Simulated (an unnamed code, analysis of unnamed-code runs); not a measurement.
# Spin states of V_Na in Na2WO4 (Fd-3m)

Aim: which arrangement of moments on the neighbours of V_Na in Na2WO4 (Fd-3m) lies lowest at charge 0? Model: a cell of 56 host atoms with 1 Na taken out, one relaxed structure.

Program: the unnamed code. Level of theory: plane-wave PAW DFT, PBEsol; single point of a defect supercell from a chosen pattern of moments, total moment held; PAW set soft_1. Results are calculated unless marked as measured.

**1. The structure**

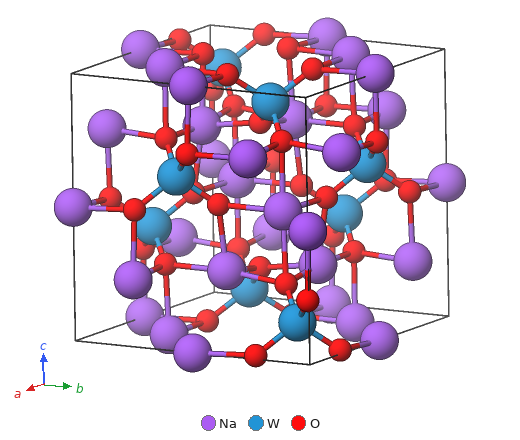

Start, viewed slightly off an axis; sodium purple, tungsten blue, oxygen red. Some periodic images of atoms are drawn too.

The cell holds 55 atoms: 15 Na, 8 W and 32 O. Its edges and angles: a = 9.109 Å, b = 9.109 Å, c = 9.109 Å, α = 90.0°, β = 90.0°, γ = 90.0°. It derives from Na2WO4 (space group Fd-3m). Nearest the centre at fractional (0.875, 0.375, 0.625): O46 at 2.51 Å, O54 at 2.52 Å, O42 at 2.52 Å, O27 at 2.52 Å, O38 at 2.52 Å, O28 at 2.52 Å, Na3 at 3.09 Å, Na7 at 3.09 Å.

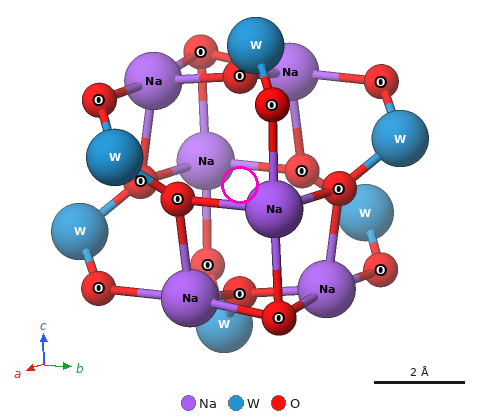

The atoms within 5 Å of the centre. A ring marks the centre wherever it is empty.

The cell's shortest repeat is 9.1 Å.

**2. The first start**

Dangling bonds can carry their moments parallel or opposed, and an SCF tends to stay where it starts, so several patterns are tried without symmetry.

Starting moments of +1, −1 or 0 μB sit on O46, O54, O42 and O27; their sum is held.

The input, signs.q0_M1.pbesol.0/input.yaml:

```yaml
crystal:
  lattice:
    - [9.10882359, 0.0, 0.0]
    - [0.0, 9.10882359, 0.0]
    - [0.0, 0.0, 9.10882359]
  atoms:
    - { symbol: Na, position: [0.11517553991, 0.3703957396, 0.38486236003] }
    - { symbol: Na, position: [0.12420486245, 0.87520601118, 0.87358425239] }
    - { symbol: Na, position: [0.63546831957, 0.3799809974, 0.86454053913] }
    - { symbol: Na, position: [0.62640667812, 0.87520599278, 0.37583360573] }
    - { symbol: Na, position: [0.3753118447, 0.12631374904, 0.37582624177] }
    - { symbol: Na, position: [0.37533264443, 0.62409250799, 0.87358093773] }
    - { symbol: Na, position: [0.88007198332, 0.13538414428, 0.86453562418] }
    - { symbol: Na, position: [0.87051001929, 0.61503417614, 0.3848898226] }
    - { symbol: Na, position: [0.37533463023, 0.37519727118, 0.12470384835] }
    - { symbol: Na, position: [0.37533642582, 0.87521434304, 0.62472868708] }
    - { symbol: Na, position: [0.87528290101, 0.8752027217, 0.12470479928] }
    - { symbol: Na, position: [0.12420231967, 0.12629238114, 0.12467217431] }
    - { symbol: Na, position: [0.11518082011, 0.61505092905, 0.62952419095] }
    - { symbol: Na, position: [0.63545868002, 0.13538334963, 0.61995151067] }
    - { symbol: Na, position: [0.62640925365, 0.62409820195, 0.1246985847] }
    - { symbol: W, position: [0.25900367125, 0.24773450274, 0.75217160937] }
    - { symbol: W, position: [0.25042105888, 0.75031827237, 0.2495756918] }
    - { symbol: W, position: [0.74783032905, 0.247719512, 0.24101267579] }
    - { symbol: W, position: [0.74785546978, 0.75894562285, 0.75219161921] }
    - { symbol: W, position: [0.00280381683, -0.00853246116, 0.49721370975] }
    - { symbol: W, position: [0.00279748687, 0.50266647877, 0.00844728292] }
    - { symbol: W, position: [0.50015417142, 7.590953e-05, -0.00013017305] }
    - { symbol: W, position: [0.49160041459, 0.50269599547, 0.49722264296] }
    - { symbol: O, position: [0.37065274554, 0.1336996651, 0.63771132642] }
    - { symbol: O, position: [0.36394825066, 0.63754956455, 0.13607078183] }
    - { symbol: O, position: [0.86229418825, 0.13366435796, 0.1293880387] }
    - { symbol: O, position: [0.86194563938, 0.65094458082, 0.63814888988], spin: 1.0 }
    - { symbol: O, position: [0.15096963119, 0.3617933248, 0.63811086961] }
    - { symbol: O, position: [0.13762976243, 0.86382289434, 0.13606329017] }
    - { symbol: O, position: [0.63380040552, 0.36218095595, 0.12936180752] }
    - { symbol: O, position: [0.63380908059, 0.87058057558, 0.63772798747] }
    - { symbol: O, position: [0.14098685119, 0.13612363098, 0.86377206775] }
    - { symbol: O, position: [0.13723347358, 0.63709515007, 0.3627829248] }
    - { symbol: O, position: [0.63621726027, 0.13612640093, 0.35902604153] }
    - { symbol: O, position: [0.63626792961, 0.64090745555, 0.86378621101] }
    - { symbol: O, position: [0.37064609085, 0.36219017165, 0.86622067981] }
    - { symbol: O, position: [0.36392590697, 0.86383717291, 0.36235868785] }
    - { symbol: O, position: [0.86188787746, 0.36176431457, 0.34905919618] }
    - { symbol: O, position: [0.86229061095, 0.87060605812, 0.86625152883] }
    - { symbol: O, position: [0.38662453519, 0.11285657945, 0.11337525193] }
    - { symbol: O, position: [0.3799372457, 0.6167379933, 0.61166677415] }
    - { symbol: O, position: [0.88872883633, 0.09948380257, 0.61126320972], spin: 1.0 }
    - { symbol: O, position: [0.88834225835, 0.61670540326, 0.12011237072] }
    - { symbol: O, position: [0.11684261266, 0.3881964773, 0.12008371591] }
    - { symbol: O, position: [0.11685585762, 0.87983973538, 0.61167462951] }
    - { symbol: O, position: [0.599613243, 0.38864667954, 0.61128977283], spin: -1.0 }
    - { symbol: O, position: [0.61294388907, 0.88656208917, 0.11337695391] }
    - { symbol: O, position: [0.11438347181, 0.1095022952, 0.38560910821] }
    - { symbol: O, position: [0.11438768635, 0.61428318185, 0.89043358321] }
    - { symbol: O, position: [0.61336085806, 0.11328643644, 0.88667430779] }
    - { symbol: O, position: [0.60962865651, 0.61429687524, 0.38562619887] }
    - { symbol: O, position: [0.37996614747, 0.38822579455, 0.38317575903] }
    - { symbol: O, position: [0.38666290446, 0.8865649731, 0.88706638568] }
    - { symbol: O, position: [0.88873401379, 0.38861390057, 0.90043467524], spin: 0.0 }
    - { symbol: O, position: [0.88834708489, 0.87981855196, 0.38317095698] }
  host:
    repeats: [1, 1, 1]
    atoms:
      - { symbol: Na, position: [0.125, 0.375, 0.375] }
      - { symbol: Na, position: [0.125, 0.875, 0.875] }
      # ... 54 more atoms of the perfect host
  symmetry: { detect: false }
basis:
  ecutwfc: 420
  xc_grid: 2
hamiltonian:
  xc: pbesol
  pseudopotentials: { kind: paw, paw: { folder: soft_1 }, xc_functional: pbe }
kpoints:
  mp_grid: { grid: [1, 1, 1] }
magnetization:
  spin_polarized: true
  initial_magnetization: 1
  spin_locking: { lock_magnetization: hard }
scf:
  occupations: { method: fermi_dirac, width: 0.01 }
  max_iter: 60
  lower_state_search: "off"
output:
  forces: true
```

Started as:

```sh
$ dft run input.yaml --threads 4 --pin off --max-ram 7536MiB --backend cpu --events-out ev --progress --plain --runs-dir out
```

Numbers of over 12 decimals in the logs are rounded to 6 here.

The log of the run:

```text
[... repeated set-up lines and file paths are left out, and long positions are rounded to six places ...]
Engine: dft, aarch64-unknown-linux-gnu
Pseudopotentials: kind: paw
Pseudopotential: Na, paw, valence charge 9, recommended cutoff 420 eV (normal), soft_1/Na.paw
Pseudopotential: W, paw, valence charge 14, recommended cutoff 420 eV (normal), soft_1/W.paw
Pseudopotential: O, paw, valence charge 6, recommended cutoff 420 eV (normal), soft_1/O.paw
Functional definition: PBEsol
  exchange = pbesol_x
  correlation = pbesol_c
Crystal: 55 atoms, lattice volume = 755.765 Å³
Basis set: ecut = 420 eV, 14771 PW (Γ), exchange–correlation on 128×128×128 points (8 copies of the dense FFT grid, shifted against one another)
Bands: 275, of which v1, the nominal top of the filled ones, is band 220 counted from 1 (219 counted from 0)
Symmetry: 1 space group operations
k-points: 1
Non-local potential: Na, projectors of the file, l = 0: 3, l = 1: 2, l = 2: 1
Non-local potential: W, projectors of the file, l = 0: 3, l = 1: 2, l = 2: 2, l = 3: 1
Non-local potential: O, projectors of the file, l = 0: 2, l = 1: 2, l = 2: 1
PAW form: soft (Blöchl's): semilocal exchange-correlation on the pseudo side does not see the compensation charge
PAW frozen core: Na, regenerated for the run's functional, and the local potential with it (the file was generated under x = pbe(κ = 0.804, μ = 0.219515), c = pbe(β = 0.066725))
PAW frozen core: W, regenerated for the run's functional, and the local potential with it (the file was generated under x = pbe(κ = 0.804, μ = 0.219515), c = pbe(β = 0.066725))
PAW frozen core: O, regenerated for the run's functional, and the local potential with it (the file was generated under x = pbe(κ = 0.804, μ = 0.219515), c = pbe(β = 0.066725))
PAW one-centre angular grid: Na, 110 points (default); XC on 64 Gauss nodes
PAW one-centre angular grid: W, 590 points (default); XC on 64 Gauss nodes
PAW one-centre angular grid: O, 110 points (default); XC on 64 Gauss nodes
Initial density: superposition of atomic densities (chi_scale 0.1, normalization cell, long waves kept (reshape's long-wave potential 0.28 eV rms))
Starting moments: Σ|m| = 3 μB on 3 of 55 sites
Initial wavefunctions: pseudopotential atomic-orbital guess
Functional: x = pbesol(κ = 0.804, μ = 0.123457), c = pbesol(β = 0.046)
SCF iter   1: F=—  HF=-122230.909881 eV  |F-HF|=—  |Δ(HF+E_count)|=         —  Δρ=6.01e-2 (↑6.01e-2 ↓5.92e-2)  dr2=1.74e2  dr2_m=1.15e0  M=1.000 μB ∫|m|=1.525 μB  β_m=0.30  ethr=3.10e-3  ⟨swp⟩=6.0  Hψ=1943  notcnv=0
preconditioner: auto → Resta (q_TF=auto, 2.492 Å⁻¹)  ε∞=3.7  [insulator: Δε(μ)=0.154 eV  Ē_g=13.066 eV  σ=0.010 eV  W_gap=1.00  n_scr=202 (ndim 8)  ℏωp=21.6 eV  f_vac=0.012  D(μ)=0.09/eV (n_scr^D=0)  ε∞_Penn≈3.7]
spin=Collinear: Resta preconditioning applied to the charge; magnetization (m = ρ↑ − ρ↓) channel mixes plain (no charge-response kernel on spin).
SCF iter   2: F=—  HF=-122196.376751 eV  |F-HF|=—  |Δ(HF+E_count)|=    3.45e1  Δρ=3.62e-2 (↑3.26e-2 ↓3.62e-2)  dr2=4.96e1  dr2_m=1.23e0  M=1.000 μB ∫|m|=1.615 μB  β_m=0.30  ethr=3.10e-3  ⟨swp⟩=3.0  Hψ=1000  notcnv=0  defer=100
SCF iter   3: F=—  HF=-122183.997194 eV  |F-HF|=—  |Δ(HF+E_count)|=    1.24e1  Δρ=1.97e-2 (↑1.97e-2 ↓1.93e-2)  dr2=1.12e1  dr2_m=3.76e-1  M=1.000 μB ∫|m|=1.537 μB  β_m=0.30  ethr=3.10e-3  ⟨swp⟩=6.5  Hψ=1444  notcnv=0  defer=96
SCF iter   4: F=—  HF=-122181.807972 eV  |F-HF|=—  |Δ(HF+E_count)|=    2.19e0  Δρ=1.61e-2 (↑1.12e-2 ↓1.61e-2)  dr2=4.49e0  dr2_m=5.46e-1  M=1.000 μB ∫|m|=1.470 μB  β_m=0.30  ethr=2.55e-3  ⟨swp⟩=4.0  Hψ=677  notcnv=0  defer=96
SCF iter   5: F=—  HF=-122180.746036 eV  |F-HF|=—  |Δ(HF+E_count)|=    1.06e0  Δρ=1.27e-2 (↑8.96e-3 ↓1.27e-2)  dr2=2.51e0  dr2_m=3.48e-1  M=1.000 μB ∫|m|=1.417 μB  β_m=0.30  ethr=1.02e-3  ⟨swp⟩=5.0  Hψ=998  notcnv=0  defer=96
[...]
SCF iter  16: F=—  HF=-122180.517289 eV  |F-HF|=—  |Δ(HF+E_count)|=   1.16e-6  Δρ=5.00e-5 (↑1.80e-5 ↓5.00e-5)  dr2=3.56e-5  dr2_m=3.51e-6  M=1.000 μB ∫|m|=1.225 μB  β_m=0.43  ethr=2.78e-8  ⟨swp⟩=2.0  Hψ=624  notcnv=0  defer=91
SCF iter  17: F=—  HF=-122180.519003 eV  |F-HF|=—  |Δ(HF+E_count)|=   1.71e-3  Δρ=2.97e-5 (↑1.28e-5 ↓2.97e-5)  dr2=1.22e-5  dr2_m=1.30e-6  M=1.000 μB ∫|m|=1.225 μB  β_m=0.45  ethr=8.10e-9  ⟨swp⟩=2.0  Hψ=664  notcnv=0  defer=91
SCF iter  18: F=—  HF=-122180.519007 eV  |F-HF|=—  |Δ(HF+E_count)|=   3.96e-6  Δρ=1.42e-5 (↑8.17e-6 ↓1.42e-5)  dr2=3.88e-6  dr2_m=2.59e-7  M=1.000 μB ∫|m|=1.225 μB  β_m=0.48  ethr=2.77e-9  ⟨swp⟩=2.0  Hψ=620  notcnv=0  defer=91
SCF iter  19: F=—  HF=-122180.519010 eV  |F-HF|=—  |Δ(HF+E_count)|=   2.77e-6  Δρ=1.31e-5 (↑5.08e-6 ↓1.31e-5)  dr2=2.39e-6  dr2_m=2.65e-7  M=1.000 μB ∫|m|=1.225 μB  β_m=0.45  ethr=8.84e-10  ⟨swp⟩=2.0  Hψ=649  notcnv=0  defer=91
SCF iter  20: F=—  HF=-122180.519011 eV  |F-HF|=—  |Δ(HF+E_count)|=   1.24e-6  Δρ=3.35e-6 (↑2.47e-6 ↓3.35e-6)  dr2=2.50e-7  dr2_m=2.04e-8  M=1.000 μB ∫|m|=1.225 μB  β_m=0.49  ethr=5.44e-10  ⟨swp⟩=2.0  Hψ=648  notcnv=0  defer=91
SCF iter  21: F=—  HF=-122180.519012 eV  |F-HF|=—  |Δ(HF+E_count)|=   3.05e-7  Δρ=4.55e-6 (↑1.52e-6 ↓4.55e-6)  dr2=2.63e-7  dr2_m=2.98e-8  M=1.000 μB ∫|m|=1.225 μB  β_m=0.45  ethr=2.28e-11  ⟨swp⟩=4.0  Hψ=1249  notcnv=0
SCF iter  22: F=—  HF=-122180.519012 eV  |F-HF|=—  |Δ(HF+E_count)|=   2.18e-8  Δρ=3.92e-6 (↑1.23e-6 ↓3.92e-6)  dr2=1.91e-7  dr2_m=2.20e-8  M=1.000 μB ∫|m|=1.225 μB  β_m=0.38  ethr=5.68e-11  ⟨swp⟩=2.0  Hψ=655  notcnv=0  defer=91
SCF iter  23: F=-122180.519012 eV  HF=-122180.519012 eV  |F-HF|=4.29e-9  |Δ(HF+E_count)|=   4.29e-8  Δρ=1.32e-6 (↑7.65e-7 ↓1.32e-6)  dr2=3.16e-8  dr2_m=1.93e-9  M=1.000 μB ∫|m|=1.225 μB  ethr=2.28e-11  ⟨swp⟩=2.0  Hψ=1278  notcnv=0
SCF 1 converged in 23 iterations: F = -122180.519012 eV  dr2 = 3.16e-8
[...]
SCF converged after 23 iterations
Stability checked in part: among states of this total moment the steps that led to this state did not find it unstable. No probe was made; neither looks for a lower state of another moment (fixed_total_moment; see scf.lower_state_search)
Magnetization: 1.0000 μB (220.0000 up, 219.0000 down)
Absolute magnetization: 1.2253 μB (∫|ρ↑−ρ↓|, with the PAW one-centre terms)
Spin contamination: 0.0009 ħ² per cell (⟨S²⟩ above its minimum at these occupations)
Per-site moments (μB) at R_I (Å): [(-3.1837817336823094e-5, 0.961554), (-2.992403011764866e-5, 0.983087), (-3.23041166553943e-5, 0.961603), [... 52 left out ...]
Free energy (F): -122180.519012 eV
Harris-Foulkes:  -122180.519012 eV  (|F-HF|=4.29e-9)
Internal energy: -122180.503081 eV  (E = F + TS)
E sigma→0 (E₀):  -122180.511046 eV
Entropy (-TS):   -0.015931 eV (-0.290 meV/atom)
Fermi energy:    4.061700 (↑ 6.526604, ↓ 4.061700) eV
--- Per-component energies (eV) ---
  E_band       = -5773.996015
  E_kinetic    = 10407.144014
  E_local      = -41931.365828  (includes V_loc(G=0)·N_el)
  E_nonlocal   = 5695.024066
  E_hartree    = 14818.629651
  E_xc         = -4914.817888
  E_vxc        = -5427.291016  (∫ρ·V_xc dr)
  E_paw        = -76877.536458  (= ΣΔE_a)
  E_vpaw       = -4154.792424  (= ΣTr[D̂ρ^β])
  E_aug_tail   = 0.026986  (compensation charges beyond the density's cutoff)
  E_ewald      = -29381.332106
  E_core_change = 3.724483  (= ΣΔE_core)
  E_smearing   = -0.015931  (= −TS)
  E_closure    = 0.000000  (closes the sum)
  Σ components = -122180.519012   (vs F -122180.519012, Δ=0.00e0)
--- Forces (eV/Å), atoms counted from 1 ---
  atom   1  Na    -0.00045483    -0.00006659    -0.00025373
  atom   2  Na    -0.00041742    -0.00001307     0.00040101
  atom   3  Na    -0.00010187     0.00122125     0.00074342
  [... 3 atoms left out ...]
  atom   7  Na     0.00123011    -0.00077322     0.00070760
  atom   8  Na     0.00013661     0.00001069    -0.00007445
  [... 5 atoms left out ...]
  atom  14  Na    -0.00010180    -0.00048914    -0.00130719
  [... 12 atoms left out ...]
  atom  27  O     -0.00088894    -0.00013030    -0.00008764
  atom  28  O      0.00217808    -0.00201610     0.00233963
  [... 9 atoms left out ...]
  atom  38  O     -0.00079483    -0.00043874    -0.00117642
  [... 3 atoms left out ...]
  atom  42  O     -0.00035277     0.00042153     0.00092151
  [... 3 atoms left out ...]
  atom  46  O      0.00102321    -0.00104012     0.00114419
  [... 7 atoms left out ...]
  atom  54  O     -0.00130188    -0.00087741    -0.00152669
  [... 1 atom left out ...]
  max |Σ_I F_I| component: 1.29e-4 eV/Å
```

It took 22 s on 4 threads of Arm Neoverse V1, shared host; peak memory 1.4 GiB; 85 s of CPU time.

The column dr2 measures how far the density is from self-consistency, as an energy; F and HF (Harris–Foulkes) agree once it is small.

**3. All starts**

The runs differ in the starting moments and the total held.

| functional | start | total (μB) | E = F + TS over the lowest (eV) | O46 | O54 | O42 | O27 | ∫\|m\| (μB) |
| --- | --- | --- | --- | --- | --- | --- | --- | --- |
| PBEsol | -1 0 1 1 | 1 | 0.000 | 0.04 | 0.04 | 0.04 | 0.04 | 1.23 |
| PBEsol | 0 0 0 1 | 1 | 0.000 | 0.04 | 0.04 | 0.04 | 0.04 | 1.23 |
| PBEsol | 1 -1 1 0 | 1 | 0.000 | 0.04 | 0.04 | 0.04 | 0.04 | 1.23 |
| PBEsol | 1 1 1 0 | 3 | 4.972 | 0.07 | 0.07 | 0.07 | 0.07 | 3.15 |
| PBEsol | 0 1 1 1 | 3 | 4.972 | 0.07 | 0.07 | 0.07 | 0.07 | 3.15 |
| PBEsol | 1 0 0 0 | 1 | 0.000 | 0.04 | 0.04 | 0.04 | 0.04 | 1.23 |

**4. Results**

* lowest total moment (PBEsol): 1 μB
* next total moment (PBEsol): 3 μB, 4.972 eV higher

**Reading.** Under PBEsol the 6 starts end in 2 distinct energies; a total of 1 μB lies lowest, 4.972 eV under 3 μB. In the lowest state the spheres of these neighbours hold 0.16 of the 1 μB, so most of the spin lies outside them or farther off. All runs stand on the structure relaxed at a total moment of 1 μB, which favours that state; relaxing each could change the order of states within some tenths of an eV. The smearing term reaches 16 meV, since levels at the Fermi energy are partly filled, so differences of that size aren't settled. Limits: sampling at the zone centre alone can move energies of charged and open-shell states by tenths of an eV or more in cells of this size; PBEsol makes the gap too small and tends to spread out bound carriers; spin–orbit coupling, which can matter with heavy atoms, is left out.

[Logs are printed without paths, hosts, clocks, repeated set-up lines and the standing remarks that a program may print on its own settings, such as how far it seeks lower states.]

[Hosts, paths, dates, database ids (printed as entryN), source tags and the programs' standing remarks are cut or masked in the printed files.]

[For some hosts the program warned that the k-mesh of the response run may be too coarse for force constants and the static dielectric constant; such warnings are not shown here.]
